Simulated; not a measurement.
# Magnetic order in a calculation of KCrO₂

KCrO₂, hexagonal, space group P6₃/mmc (No. 194). Collinear spins, PBE+U. Arrows show the moments; their direction in space is only a way to draw them. Other atoms are drawn small. Thin lines mark a cell that repeats in the calculation.

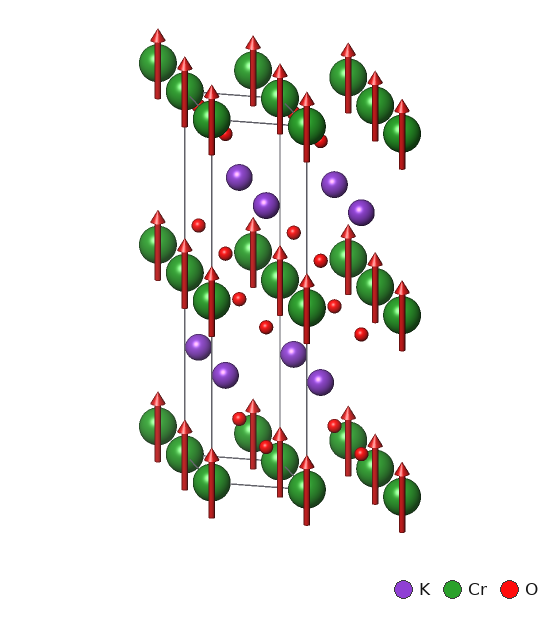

The Cr atoms carry 2.50 μB each, as the program attributes them to the atoms. All Cr moments point the same way: the order is ferromagnetic. Whether this order is the lowest in energy takes runs of other orders to tell.

The run (SCF, PBE+U, spin-polarised, KCrO2, 8 atoms, k-mesh 8×8×2, cutoff 420 eV) took 4.3 s on 4 threads of Arm Neoverse V1, shared host.
